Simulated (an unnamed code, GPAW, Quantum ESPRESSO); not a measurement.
# Bands by layer and vacuum level of monolayer T-PbI2, part 6 of 7

Wanted: the bands by layer, the work function or ionisation potential, and valence spectra of monolayer T-PbI2. Spin–orbit coupling is left out of the bands unless a step names it.

unnamed code, Quantum ESPRESSO 7.5 and GPAW 26.7.0; DFT, LDA, plane-wave PAW, default files, scalar-relativistic (the session's first sound run).

So far, gap on the k-mesh (eV): step 2 (the crystal that the slab is cut from, LDA) 2.18; step 3 (relaxing the atoms, LDA) 2.21; step 4 (bands by layer, LDA) 2.21; step 5 (Quantum ESPRESSO: self-consistent run) 2.20.

## 8. Quantum ESPRESSO: bands

Level of this step: DFT, LDA, plane waves, ultrasoft GBRV pseudopotentials, scalar-relativistic (Quantum ESPRESSO).

The main run's cell is run in Quantum ESPRESSO, with other potentials, to see which digits hang on the program.

Input file bands.in:

```
&control
  calculation = 'bands'
  prefix = 'pes'
  outdir = './tmp'
  pseudo_dir = './pp'
  verbosity = 'high'
/
&system
  ibrav = 0
  nat = 3
  ntyp = 2
  ecutwfc = 40.0
  ecutrho = 200.0
  occupations = 'smearing'
  nbnd = 23
  smearing = 'fd'
  degauss = 0.00147
/
&electrons
  conv_thr = 3e-09
  mixing_beta = 0.3
  electron_maxstep = 120
  mixing_mode = 'local-TF'
  diago_full_acc = .true.
/
ATOMIC_SPECIES
I 126.9045 i_lda_v1.uspp.F.UPF
Pb 207.2000 pb_lda_v1.uspp.F.UPF
CELL_PARAMETERS angstrom
 4.631695548 0.000000000 0.000000000
 -2.315847774 4.011166007 0.000000000
 0.000000000 0.000000000 18.718766389
ATOMIC_POSITIONS crystal
I 0.000000000 0.000000000 0.592935169
Pb 0.666666667 0.333333333 0.499995757
I 0.333333333 0.666666667 0.407056345
K_POINTS crystal
48
 0.33333333 0.33333333 0.00000000 1
 0.31666667 0.31666667 0.00000000 1
 0.30000000 0.30000000 0.00000000 1
 0.28333333 0.28333333 0.00000000 1
 0.26666667 0.26666667 0.00000000 1
 0.25000000 0.25000000 0.00000000 1
 ! [... 40 more points ...]
 0.36666667 0.26666667 0.00000000 1
 0.35000000 0.30000000 0.00000000 1
```

Launch:

```console
> OMP_NUM_THREADS=1 mpirun -n 8 pw.x -nk 8 -in bands.in > bands.out
```

Numbers of over 12 decimals in the logs are rounded to 6 here.

What it wrote:

```text
[banner, memory and clock lines left out]
Program PWSCF v.7.5 starts

          URL

     Atomic positions and unit cell read from directory:
     ./tmp/pes.save/

     Message from routine setup:
     using ibrav=0 with symmetry is DISCOURAGED, use correct ibrav instead

     G-vector sticks info

     bravais-lattice index     =            0
     lattice parameter (alat)  =       8.7526  a.u.
     unit-cell volume          =    2346.8453 (a.u.)^3
     number of atoms/cell      =            3
     number of atomic types    =            2
     number of electrons       =        28.00
     number of Kohn-Sham states=           23
     kinetic-energy cutoff     =      40.0000  Ry
     charge density cutoff     =     200.0000  Ry
     Exchange-correlation= SLA  PZ   NOGX NOGC
                           (   1   1   0   0   0   0   0)

     celldm(1)=   8.752636  celldm(2)=   0.000000  celldm(3)=   0.000000
     celldm(4)=   0.000000  celldm(5)=   0.000000  celldm(6)=   0.000000

     crystal axes: (cart. coord. in units of alat)
               a(1) = (   1.000000   0.000000   0.000000 )
               a(2) = (  -0.500000   0.866025   0.000000 )
               a(3) = (   0.000000   0.000000   4.041450 )

     reciprocal axes: (cart. coord. in units 2 pi/alat)
               b(1) = (  1.000000  0.577350 -0.000000 )
               b(2) = (  0.000000  1.154701  0.000000 )
               b(3) = (  0.000000 -0.000000  0.247436 )

     PseudoPot. # 1 for I  read from file:
     ./pp/i_lda_v1.uspp.F.UPF
     Pseudo is Ultrasoft + core correction, Zval =  7.0
     Generated by new atomic code, or converted to UPF format
     Using radial grid of  893 points,  6 beta functions with:
                l(1) =   0
                l(2) =   0
                l(3) =   1
[...]
Q(r) pseudized with  8 coefficients,  rinner =    1.500   1.500   1.500
                                                       1.500   1.500

     PseudoPot. # 2 for Pb read from file:
     ./pp/pb_lda_v1.uspp.F.UPF
     Pseudo is Ultrasoft + core correction, Zval = 14.0
     Generated by new atomic code, or converted to UPF format
     Using radial grid of  899 points,  6 beta functions with:
[...]
l(5) =   2
                l(6) =   2
     Q(r) pseudized with  6 coefficients,  rinner =    1.000   1.000   1.000
                                                       1.000   1.000

     atomic species   valence    mass     pseudopotential
     I                 7.00   126.90450     I ( 1.00)
     Pb               14.00   207.20000     Pb( 1.00)

     12 Sym. Ops., with inversion, found ( 6 have fractional translation)

                                    s                        frac. trans.

      isym =  1     identity

 cryst.   s( 1) = (     1          0          0      )
                  (     0          1          0      )
[...]
cryst.   s(11) = (     1          1          0      )
[...]
cart.    s(11) = (  0.5000000  0.8660254  0.0000000 )
[...]
isym = 12     inv. 180 deg rotation - cryst. axis [1,1,0]

 cryst.   s(12) = (     0         -1          0      )
[...]
cart.    s(12) = (  0.5000000 -0.8660254  0.0000000 )
                  ( -0.8660254 -0.5000000  0.0000000 )
                  (  0.0000000  0.0000000  1.0000000 )

   Cartesian axes

     site n.     atom                  positions (alat units)
         1        I      tau(   1) = (   0.0000000   0.0000000   2.3963179  )
         2        Pb     tau(   2) = (   0.5000000   0.2886751   2.0207079  )
         3        I      tau(   3) = (  -0.0000000   0.5773503   1.6450979  )

   Crystallographic axes

     site n.     atom                  positions (cryst. coord.)
         1        I      tau(   1) = (  0.0000000  0.0000000  0.5929352  )
         2        Pb     tau(   2) = (  0.6666667  0.3333333  0.4999958  )
         3        I      tau(   3) = (  0.3333333  0.6666667  0.4070563  )

     number of k points=    48  Fermi-Dirac smearing, width (Ry)=  0.0015
                       cart. coord. in units 2pi/alat
        k(    1) = (   0.3333333   0.5773503   0.0000000), wk =   0.0416667
        k(    2) = (   0.3166667   0.5484828   0.0000000), wk =   0.0416667
        k(    3) = (   0.3000000   0.5196152   0.0000000), wk =   0.0416667
[...]
cryst. coord.
[...]
k(   47) = (   0.3666667   0.2666667   0.0000000), wk =   0.0416667
        k(   48) = (   0.3500000   0.3000000   0.0000000), wk =   0.0416667

     Dense  grid:   112047 G-vectors     FFT dimensions: (  45,  45, 160)

     Smooth grid:    80369 G-vectors     FFT dimensions: (  36,  36, 144)

     Check: negative core charge=   -0.000004

     The potential is recalculated from file :
     ./tmp/pes.save/charge-density

     negative rho (up, down):  1.658E-02 0.000E+00
     Starting wfcs are   17 randomized atomic wfcs +    6 random wfcs

     Band Structure Calculation
     Davidson diagonalization with overlap

     Computing kpt #:     1  of     6 on this pool
     c_bands:  2 eigenvalues not converged
MPI_ABORT was invoked on rank 6 in communicator MPI_COMM_WORLD
  Errorcode: 1

NOTE: invoking MPI_ABORT causes Open MPI to kill all MPI processes.
You may or may not see output from other processes, depending on
exactly when Open MPI kills them.

"abort". This may have caused other processes in the application to be
terminated by signals sent by prterun (as reported here).
```

The run ended with an error.

## 9. The same cell in GPAW

This step: DFT, LDA, PAW datasets of GPAW, plane waves, scalar-relativistic (GPAW 26.7.0).

GPAW, with its own PAW datasets and plane waves, is a further check on the main run's cell.

Input file run.py:

```python
import json
import numpy as np
from ase import Atoms
from ase.parallel import paropen
from gpaw import GPAW, PW, FermiDirac, Mixer, MixerDif, setup_paths

atoms = Atoms(['I', 'Pb', 'I'],
              cell=[[4.631696, 0.0, 0.0], [-2.315848, 4.011166, 0.0], [0.0, 0.0, 18.718766]],
              scaled_positions=[[0.0, 0.0, 0.592935], [0.666667, 0.333333, 0.499996], [0.333333, 0.666667, 0.407056]],
              pbc=(True, True, True))
params = dict(mode=PW(420),
              xc='LDA',
              kpts={'size': (6, 6, 1), 'gamma': True},
              occupations=FermiDirac(0.02),
              nbands=-9,
              maxiter=200,
              txt='gs.txt',
              mixer=Mixer(0.05, 8, 80))
atoms.calc = calc = GPAW(**params)
atoms.get_potential_energy()
ef = calc.get_fermi_level()
nk, ns = len(calc.get_ibz_k_points()), calc.get_number_of_spins()
out = dict(free=atoms.get_potential_energy(force_consistent=True), ef=ef, nel=calc.get_number_of_electrons(), cell=atoms.cell[:], frac=atoms.get_scaled_positions(wrap=False),
           eig=[[calc.get_eigenvalues(k, s) for k in range(nk)] for s in range(ns)], forces=atoms.get_forces(apply_constraint=False))
out['v'] = calc.get_electrostatic_potential().mean(axis=(0, 1))
out['site_potential'] = calc.get_atomic_electrostatic_potentials()
dos = calc.dos(shift_fermi_level=False)
e = ef + np.arange(-30, 12, 0.05)
out['e'], out['dos'] = e - ef, dos.raw_dos(e, width=0.12)
kpts = [[0.333333, 0.333333, 0.0], [0.316667, 0.316667, 0.0], [0.3, 0.3, 0.0], [0.283333, 0.283333, 0.0], ..., [0.35, 0.3, 0.0]]  # list cut here
bands = calc.fixed_density(kpts=kpts, symmetry='off', txt='bands.txt', convergence={'bands': -2})
out['band_e'] = [[bands.get_eigenvalues(k, s) for k in range(len(kpts))] for s in range(ns)]
bands.write('bands.gpw', mode='all')
with paropen('out.json', 'w') as f:
    json.dump(out, f, default=lambda a: a.tolist())
```

Launch:

```console
> OMP_NUM_THREADS=1 mpirun -n 8 gpaw python run.py > run.log
```

What it wrote:

```text
__  _  _
 | _ |_)|_||  |
 |__||  | ||/\| - 26.7.0

units:  Angstrom and eV
cores:  8
OpenMP: True

Versions:

Paths:

Git-hashes:

OMP_NUM_THREADS: 1

Environment variables:
  GPAW_CPUPY:          False
  GPAW_DEBUG:          False
  GPAW_MPI_BACKEND:    cgpaw
  GPAW_MPI_OPTIONS:    None
  GPAW_NO_C_EXTENSION: False
  GPAW_NO_GPU_MPI:     False
  GPAW_TRACE:          False
  GPAW_USE_GPUS:       False

Input parameters:
  mode=PW(ecut=420.0),
  kpts=MonkhorstPack(size=(6, 6, 1), gamma=True),
  maxiter=200,
  mixer=Pulay(name='pulay', nmaxold=8, beta=0.05, weight=80, sigma=0.015, g_ss=None),
  nbands=-9,
  occupations=Occupations(name='fermi-dirac', width=0.02, fixmagmom=False),
  xc=XC(name='LDA')

Diagonalizing LCAO Hamiltonian
Converting LCAO to pw mode

       I
              Pb

         I

Atoms  # Å, Bohr magnetons
|   | symbol |         x |        y |         z |    initial magnetic moments |
|---|--------|-----------|----------|-----------|-----------------------------|
| 0 |      I |  0.000000 | 0.000000 | 11.099012 | ( 0.0000,  0.0000,  0.0000) |
| 1 |     Pb |  2.315850 | 1.337054 |  9.359308 | ( 0.0000,  0.0000,  0.0000) |
| 2 |      I | -0.000002 | 2.674112 |  7.619586 | ( 0.0000,  0.0000,  0.0000) |

Unit cell  # Å
| periodic |         x |        y |         z |   lengths |     angles |
|----------|-----------|----------|-----------|-----------|------------|
|      yes |  4.631696 | 0.000000 |  0.000000 |  4.631696 |  90.000000 |
|      yes | -2.315848 | 4.011166 |  0.000000 |  4.631696 |  90.000000 |
|      yes |  0.000000 | 0.000000 | 18.718766 | 18.718766 | 120.000002 |

Number of symmetries: 1
Symmetry operations  # r_c * U_cc + t_c -> r_c
|   | kind |            matrix            |
|---|------|------------------------------|
| 0 |  E   |  1, 0, 0,  0, 1, 0,  0, 0, 1 |

BZ-sampling:
  Number of BZ points: 36
  Number of IBZ points: 20

  Monkhorst-Pack size: [6, 6, 1]
  Monkhorst-Pack shift: [0.083333, 0.083333, 0.0]

K-points  # in reciprocal-cell coordinates
|     |                                coordinates |     weight |
|-----|--------------------------------------------|------------|
|   0 | (  0.00000000,   0.00000000,   0.00000000) | 0.02777778 |
|   1 | (  0.00000000,   0.16666667,   0.00000000) | 0.05555556 |
|   2 | (  0.00000000,   0.33333333,   0.00000000) | 0.05555556 |
|   3 | (  0.00000000,   0.50000000,   0.00000000) | 0.02777778 |
|   4 | (  0.16666667,  -0.33333333,   0.00000000) | 0.05555556 |
|   5 | (  0.16666667,  -0.16666667,   0.00000000) | 0.05555556 |
|   6 | (  0.16666667,   0.00000000,   0.00000000) | 0.05555556 |
|   7 | (  0.16666667,   0.16666667,   0.00000000) | 0.05555556 |
|   8 | (  0.16666667,   0.33333333,   0.00000000) | 0.05555556 |
|   9 | (  0.16666667,   0.50000000,   0.00000000) | 0.05555556 |
| ... |                                            |            |
|  19 | (  0.50000000,   0.50000000,   0.00000000) | 0.02777778 |

Plane wave coefficients: 6813
Cutoff: 420.0 eV

Spin-components: 1 (collinear spins)
Bands:           23
Projectors:      16
Spin-degeneracy: 2
Datatype:        complex128

  Storage: CPU
  Wave functions: 50_143_680 bytes (6_267_960 per core)
  Projectors: 50_143_680 bytes (6_267_960 per core)

Parallelization:
  kpt:    4
  domain: 2
  band:   1

Density:
  Valence electrons: 28.0
  Components: 1
  Grid points: [24 24 90]
  Charge: 0.0  # |e|

Potential:
  Grid points: [24 24 90]

species:
  I:
    name:    Iodine
    Z:       53.0
    valence: 7
    core:    46
    charge:  0.0  # [|e|]
    file:    I.LDA.gz
    compensation charges:
      type: gauss
      rc: 0.37  # [Å]
      lmax: 2
    cutoffs:
      filter: 2.06  # [Å]
      core: 2.90  # [Å]
    projectors
    | kind |    occ | energy [eV] | rcut [Å] |
    |------|--------|-------------|----------|
    |   5s |  2.000 |     -17.626 |    1.164 |
    |   5p |  5.000 |      -7.241 |    1.164 |
    |    s |        |       9.585 |    1.164 |
    |    p |        |      19.970 |    1.164 |
    |    d |        |       0.000 |    1.164 |

    Using partial waves for I as LCAO basis

  Pb:
    name:    Lead
    Z:       82.0
    valence: 14
    core:    68
    charge:  0.0  # [|e|]
    file:    Pb.LDA.gz
    compensation charges:
      type: gauss
      rc: 0.38  # [Å]
      lmax: 2
    cutoffs:
      filter: 2.36  # [Å]
      core: 2.43  # [Å]
    projectors
    | kind |    occ | energy [eV] | rcut [Å] |
    |------|--------|-------------|----------|
    |   6s |  2.000 |     -12.249 |    1.259 |
    |   6p |  2.000 |      -3.713 |    1.275 |
    |   5d | 10.000 |     -21.326 |    1.217 |
    |    s |        |      14.962 |    1.259 |
    |    p |        |      23.498 |    1.275 |
    |    d |        |       5.885 |    1.217 |

    Using partial waves for Pb as LCAO basis

Reference energy: -953737.904088  # eV

eigensolver:
  PPCG
  Converge bands: occupied
  niter=2

density mixing:
  Pulay-Mixer
  Linear mixing parameters: 0.05
  Old densities: 8
  Fourier metric: weight=80, sigma=0.015

occupation numbers:
  Fermi-Dirac:
    width: 0.0200  # eV

poisson solver:
  ecut: 3360.0  # eV

xc functional:
  name: None

convergence criteria:
- Maximum [total energy] change in last 3 cyles: 0.0005 eV / valence electron
- Maximum integral of absolute [dens]ity change: 0.0001 electrons / valence electron
- Maximum integral of absolute [eigenst]ate change: 4e-08 eV^2 / valence electron
maximum number of iterations: 200

SCF iterations
|iter     |      energy | eigst |  dens |
|---------|-------------|-------|-------|
|iter:   1|  -10.213824 | -0.25 |       |
|iter:   2|  -10.180320 | -2.05 | -1.41 |
|iter:   3|  -10.066409 | -2.29 | -1.45 |
|iter:   4|  -10.061598 | -2.97 | -1.71 |
|iter:   5|  -10.053945c| -3.68 | -1.80 |
|iter:   6|  -10.059243c| -3.31 | -2.16 |
|iter:   7|  -10.052960c| -3.52 | -2.20 |
|iter:   8|  -10.053190c| -5.04 | -3.07 |
|iter:   9|  -10.052911c| -5.51 | -2.83 |
|iter:  10|  -10.052902c| -6.14 | -3.56 |
|iter:  11|  -10.052900c| -6.58 | -3.83 |
|iter:  12|  -10.052900c| -7.77c| -4.16c|

Converged in 12 steps
Energy contributions relative to reference atoms: (reference = -953737.904088)

Energy contributions:
  Kinetic:          19.709208
  Coulomb:         -20.492201
  Zero:             -0.008303
  External:          0.000000
  Xc:               -9.261603
  Entropy:          -0.000000
  Spinorbit:         0.000000
  ----------------------------
  Free energy:     -10.052900
  Extrapolated:    -10.052900

dipole moment: (-10.900252, -20.039215, 0.000221)  # |e|*Ang

Fermi level: -1.907
Eigenvalues  # (at kpt = [0.000, 0.000, 0.000])
| band index |      eig [eV] | occ [0-2] |
|------------|---------------|-----------|
|          0 |       -19.163 |     2.000 |
|        ... |               |           |
|          6 |       -14.765 |     2.000 |
|          7 |        -9.871 |     2.000 |
|          8 |        -4.392 |     2.000 |
|          9 |        -4.392 |     2.000 |
|         10 |        -4.283 |     2.000 |
|         11 |        -4.108 |     2.000 |
|         12 |        -4.108 |     2.000 |
|         13 |        -3.894 |     2.000 |
|         14 |        -1.224 |     0.000 |
|         15 |        -0.082 |     0.000 |
|         16 |        -0.082 |     0.000 |
|         17 |         2.325 |     0.000 |
|         18 |         2.723 |     0.000 |
|         19 |         3.321 |     0.000 |
|         20 |         4.078 |     0.000 |
|         21 |         4.315 |     0.000 |
|         22 |         4.315 |     0.000 |

Gap: 2.187 eV
Transition (v -> c):
  (s=0, k=14, n=13, [0.33, 0.33, 0.00]) -> (s=0, k=0, n=14, [0.00, 0.00, 0.00])
Direct/indirect transitions are different
Direct gap: 2.670 eV
Transition at: (s=0, k=0, n=13, [0.00, 0.00, 0.00])

Forces  # eV/Ang
|        x |        y |        z |
|----------|----------|----------|
|  0.00000 | -0.00000 |  0.06701 |  # I    0
| -0.00000 | -0.00001 | -0.00149 |  # Pb   1
|  0.00000 | -0.00000 | -0.06731 |  # I    2

```

This step gave:

```
free energy                                                         : -10.05 eV
Fermi energy                                                        : -1.907 eV
gap on the k-mesh                                                   : 2.187 eV
ionisation potential, upper face                                    : 6.553 eV
upper vacuum level less the lowest empty level (Kohn–Sham affinity) : 4.366 eV
ionisation potential, lower face                                    : 6.553 eV
```

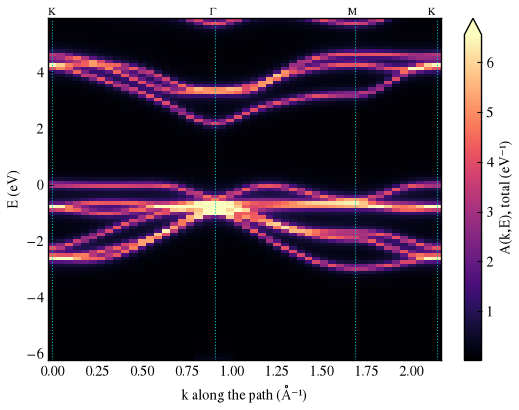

A(k,E), total over k along the path and E. Zero: valence-band maximum.

Peaks of A(k,E) at the labelled points: for each region the eleven nearest the zero at most, each over 6 % of that point's highest, and the highest may be left out; weight and spread sum the levels within three half widths or 0.3 eV, so near peaks share levels. Peaks of the spectral function, the first 40 of 63 rows:

| point | weight on | E (eV) | A (1/eV) | weight near the peak | rms spread of levels (eV) |
| --- | --- | --- | --- | --- | --- |
| K | total | -2.6 | 8.077 | 2 | 0 |
| K | total | -2.24 | 4.403 | 1 | 0 |
| K | total | -0.82 | 8.026 | 2 | 0 |
| K | total | 0 | 4.061 | 1 | 0 |
| K | total | 4.2 | 8.073 | 2 | 0 |
| K | total | 4.58 | 4.307 | 1 | 0 |
| K | top | -2.6 | 2.175 | 0.534 | 0 |
| K | top | -2.24 | 1.495 | 0.347 | 0 |
| K | top | -0.82 | 2.721 | 0.678 | 0 |
| K | top | 0 | 1.428 | 0.352 | 0 |
| K | top | 4.2 | 1.614 | 0.397 | 0 |
| K | top | 4.58 | 1.115 | 0.264 | 0 |
| K | middle | -2.6 | 1.955 | 0.493 | 0 |
| K | middle | -2.24 | 0.344 | 0.061 | 0 |
| K | middle | -0.82 | 0.872 | 0.216 | 0 |
| K | middle | 0 | 0.67 | 0.166 | 0 |
| K | middle | 4.2 | 3.368 | 0.848 | 0 |
| K | middle | 4.56 | 0.669 | 0.129 | 0 |
| Γ | total | -0.98 | 10.11 | 5 | 0.128 |
| Γ | total | -0.7 | 9.72 | 6 | 0.179 |
| Γ | total | -0.5 | 5.356 | 3 | 0.101 |
| Γ | total | 2.18 | 4.035 | 1 | 0 |
| Γ | total | 3.32 | 7.965 | 2 | 0 |
| Γ | total | 5.74 | 4.145 | 1 | 0 |
| Γ | top | -0.98 | 3.341 | 1.715 | 0.13 |
| Γ | top | -0.7 | 3.485 | 1.948 | 0.168 |
| Γ | top | -0.5 | 1.431 | 0.979 | 0.091 |
| Γ | top | 2.18 | 0.944 | 0.234 | 0 |
| Γ | top | 3.32 | 1.14 | 0.285 | 0 |
| Γ | top | 5.74 | 1.499 | 0.363 | 0 |
| Γ | middle | -0.98 | 1.21 | 0.497 | 0.115 |
| Γ | middle | -0.7 | 0.78 | 0.757 | 0.211 |
| Γ | middle | -0.48 | 1.13 | 0.383 | 0.1 |
| Γ | middle | 2.18 | 0.661 | 0.161 | 0 |
| Γ | middle | 3.32 | 3.887 | 0.98 | 0 |
| Γ | middle | 5.74 | 0.36 | 0.088 | 0 |
| M | total | -2.96 | 4.032 | 1 | 0 |
| M | total | -1.94 | 4.457 | 2 | 0.12 |
| M | total | -1.7 | 4.448 | 2 | 0.12 |
| M | total | -0.72 | 8.142 | 3 | 0.088 |

From the valence-band maximum. The planar mean, electrostatic potential by z:

| z (Å) | planar mean, electrostatic potential (eV) |
| --- | --- |
| 0 | 6.55 |
| 2 | 6.55 |
| 4 | 6.55 |
| 6 | 6.19 |
| 8 | -5.36 |
| 10 | -1.84 |
| 12 | 3.56 |
| 14 | 6.55 |
| 16 | 6.55 |
| 18 | 6.55 |

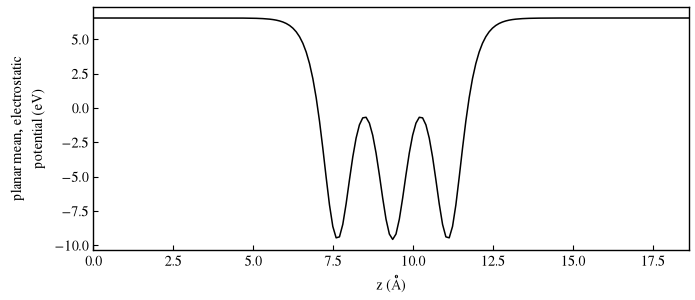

Planar mean, electrostatic potential against z.

(Continued in part 7 of 7.)

[Logs are printed without paths, hosts, clocks, repeated set-up lines and the standing remarks that a program may print on its own settings, such as how far it seeks lower states.]

[Hosts, paths, dates, database ids (printed as entryN), source tags and the programs' standing remarks are cut or masked in the printed files.]

[Maps of the electrostatic potential energy from the unnamed code leave out the sawtooth potential of an applied field or a dipole correction, so their vacuum need not be flat; work functions include it.]
